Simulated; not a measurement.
**H₃NS₂Sn: reading failed and doubtful runs**

Aim: try 3 inputs for H₃NS₂Sn as typed, read how each ends, and find what has to change.

Program: an electronic-structure code, Gaussian basis. Level of theory: the settings change from run to run. These are calculated values, not measurements.

**1. The molecule**

An earlier PBE0-D4 in a triple-zeta def2 set relaxation fixed the geometry. Sn takes a core potential in def2 sets; no spin-orbit term is included.

SMILES `[NH2][SnH]1[S][S]1`, 7 atoms, charge 0, spin multiplicity 1.

Atoms are counted from 1 here; the program's logs count them from 0.

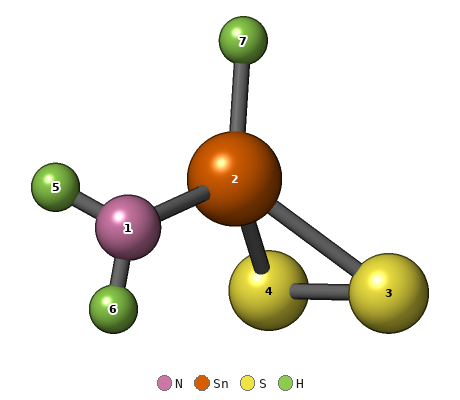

The geometry (nitrogen pink, tin orange, sulfur yellow, hydrogen green); atoms are numbered from 1 in the order of the file.

Geometry (Å):

```xyz
7

N    -0.85894    1.18040    0.03322
Sn    0.65878   -0.12586    0.00956
S     0.43695   -1.94733    1.49024
S     0.29232   -2.38158   -0.63935
H    -0.84730    1.84580   -0.72900
H    -1.76374    0.72718    0.05785
H     2.14314    0.63339   -0.26833
```

**2. Input 1**

Contents of in.yaml:

```yaml
crystal:
  periodic: [true, true, true]
  atoms:
    - {symbol: N, position_ang: [-0.858945, 1.180397, 0.033223]}
    - {symbol: Sn, position_ang: [0.658780, -0.125863, 0.009562]}
    - {symbol: S, position_ang: [0.436948, -1.947328, 1.490239]}
    - {symbol: S, position_ang: [0.292321, -2.381578, -0.639346]}
    - {symbol: H, position_ang: [-0.847304, 1.845798, -0.729004]}
    - {symbol: H, position_ang: [-1.763738, 0.727185, 0.057854]}
    - {symbol: H, position_ang: [2.143137, 0.633389, -0.268328]}
basis:
  gaussian: {orbitals: def2-SVP, final_grid: {core_spheres: 8, valence_spheres: 7, degree: 23}}
magnetization: {spin_polarized: true, initial_magnetization: 0}
hamiltonian: {xc: {name: B3LYP5}}
```

Command:

```
> dft run in.yaml --threads 2 --pin off --events-out ev --progress --plain --max-ram 4352MiB
```

What it wrote:

```text
Error: YAML parse error: error: line 2 column 3: crystal: missing field `lattice` (a structure is typed as `lattice` and `atoms`, a molecule's as `atoms` in Å alone, or read from a run's directory, `checkpoint`)
 --> <input>:2:3
  |
1 | crystal:
2 |   periodic: [true, true, true]
  |   ^ crystal: missing field `lattice` (a structure is typed as `lattice` and `atoms`, a molecule's as `atoms` in Å alone, or read from a run's directory, `checkpoint`)
3 |   atoms:
4 |     - {symbol: N, position_ang: [-0.858945, 1.180397, 0.033223]}
  |
```

It took 0.05 s on 2 threads of Arm Neoverse V2, shared host.

What is wrong: The program refused the input. The molecule is marked periodic without a cell. Fix: set periodic to false, or give a lattice.

**3. Input 2**

Contents of in.yaml:

```yaml
crystal:
  periodic: [false, false, false]
  atoms:
    - {symbol: N, position_ang: [-0.858945, 1.180397, 0.033223]}
    - {symbol: Sn, position_ang: [0.658780, -0.125863, 0.009562]}
    - {symbol: S, position_ang: [0.436948, -1.947328, 1.490239]}
    - {symbol: S, position_ang: [0.292321, -2.381578, -0.639346]}
    - {symbol: H, position_ang: [-0.847304, 1.845798, -0.729004]}
    - {symbol: H, position_ang: [-1.763738, 0.727185, 0.057854]}
    - {symbol: H, position_ang: [2.143137, 0.633389, -0.268328]}
basis:
  gaussian: {orbitals: def2-SVPD, fitting: {mean_field: def2-universal-jkfit}, final_grid: {core_spheres: 20, valence_spheres: 16, degree: 47}}
magnetization: {spin_polarized: true, initial_magnetization: 4}
hamiltonian: {xc: {name: PBE0}, pseudopotentials: {relativity: scalar}}
output: {forces: true}
```

The command is unchanged.

What it wrote (excerpt; [...] marks lines left out):

```text
Functional definition: PBE0
  name "PBE0"
  cite "Adamo & Barone, J. Chem. Phys. 110, 6158 (1999) doi:10.1063/1.478522"
  cite "Perdew, Burke & Ernzerhof, Phys. Rev. Lett. 77, 3865 (1996) doi:10.1103/PhysRevLett.77.3865"
  parent pbe
[...]
605 factors; integrals over basis functions are off by at most 3.4e-1 eV
[...]
mean field -29071.69908880 eV, -1068.3652360079 hartree, gradient 2.3e-5 eV, S^2 6.018503; 6 other end points of the search recorded, 0 dependent functions left out
[...]
reference -29071.69912844 eV, -1068.3652374648 hartree; 34, 30 occupied and 96, 100 virtual orbitals, 605 factors
Total energy: -29071.69912844 eV, -1068.3652374648 hartree
Relativity: scalar
Atom 0 at    -0.858945     1.180397     0.033223 Å, force    -1.154403     0.962594     0.062692 eV/Å
Atom 1 at     0.658780    -0.125863     0.009562 Å, force     1.041743     3.718679    -1.291803 eV/Å
Atom 2 at     0.436948    -1.947328     1.490239 Å, force     0.081893    -1.423585     4.161879 eV/Å
Atom 3 at     0.292321    -2.381578    -0.639346 Å, force    -0.938889    -4.884851    -3.359791 eV/Å
Atom 4 at    -0.847304     1.845798    -0.729004 Å, force    -0.098805     0.578977    -0.022881 eV/Å
Atom 5 at    -1.763738     0.727185     0.057854 Å, force    -0.360697     0.073075     0.141677 eV/Å
Atom 6 at     2.143137     0.633389    -0.268328 Å, force     1.429159     0.975110     0.308226 eV/Å
Dipole moment:    -0.221850     0.399066    -0.173564 e Å
```

Wall time 13 s (2 threads of Arm Neoverse V2, shared host).

**Diagnosis.** It ended without an error, which proves nothing about the input. The spin is set far too high for this molecule. It asks for 4 unpaired electrons; the ground state has 0. Its energy belongs to an excited spin state, not the ground state. Fix: set initial_magnetization back to that of the ground state.

**4. Input 3**

Contents of in.yaml:

```yaml
crystal:
  periodic: [false, false, false]
  atoms:
    - {symbol: N, position_ang: [-0.884703, 1.170849, 0.010759]}
    - {symbol: Sn, position_ang: [0.806289, -0.115886, 0.094126]}
    - {symbol: S, position_ang: [0.342593, -1.981844, 1.448346]}
    - {symbol: S, position_ang: [0.182500, -2.338323, -0.782404]}
    - {symbol: H, position_ang: [-0.781653, 1.975037, -0.665635]}
    - {symbol: H, position_ang: [-1.866873, 0.827970, 0.032276]}
    - {symbol: H, position_ang: [2.057171, 0.497579, -0.265852]}
basis:
  gaussian: {orbitals: def2-SVP}
total_charge: 1
magnetization: {spin_polarized: true, initial_magnetization: 1}
hamiltonian: {xc: {name: B3LYP-D3}}
```

Same command.

What it wrote:

```text
Error: YAML parse error: error: line 15 column 19: hamiltonian.xc: no functional is named "B3LYP-D3"; the names, which are not case-sensitive, are SVWN5, SPW92, PBE, PBE0, PBEsol, revPBE, revPBE0, RPBE, rPW86-PBE, HSE06, wPBEh, LC-wPBE, HISS, HF, BLYP, B3LYP, B3LYP5, BHLYP, CAM-B3LYP, r2SCAN, r2SCANh, r2SCAN0, r2SCAN50, B97, wB97, wB97X, wB97X-V, B97M-V, wB97M-V, B2PLYP, B2GP-PLYP, PBE0-DH, PBE-QIDH
  --> <input>:15:19
   |
13 | total_charge: 1
14 | magnetization: {spin_polarized: true, initial_magnetization: 1}
15 | hamiltonian: {xc: {name: B3LYP-D3}}
   |                   ^ hamiltonian.xc: no functional is named "B3LYP-D3"; the names, which are not case-sensitive, are SVWN5, SPW92, PBE, PBE0, PBEsol, revPBE, revPBE0, RPBE, rPW86-PBE, HSE06, wPBEh, LC-wPBE, HISS, HF, BLYP, B3LYP, B3LYP5, BHLYP, CAM-B3LYP, r2SCAN, r2SCANh, r2SCAN0, r2SCAN50, B97, wB97, wB97X, wB97X-V, B97M-V, wB97M-V, B2PLYP, B2GP-PLYP, PBE0-DH, PBE-QIDH
```

It took 0.05 s on 2 threads of Arm Neoverse V2, shared host.

**Diagnosis.** Refused before any calculation. The method's name isn't one that the program takes here. It also asks for charge 1 and multiplicity 2, another species or state than the molecule above. Its coordinates are also moved off the relaxed structure. Cure: name a functional that the program knows, and set charge and spin to those of the species named.

**5. How the tries ended**

| input | level | ended | cause | time |
| --- | --- | --- | --- | --- |
| 1 | B3LYP5/def2-SVP | refused | the molecule is marked periodic without a cell | 0.05 s |
| 2 | PBE0/def2-SVPD | converged | the spin is set far too high for this molecule | 13 s |
| 3 | B3LYP-D3/def2-SVP | refused | the method's name isn't one that the program takes here | 0.05 s |

**Reading.** 2 refused, 1 converged. A refusal costs next to no computing time. The dangerous case is the input that converges on a wrong geometry, charge, spin, basis or grid: often only a look at the input shows it.
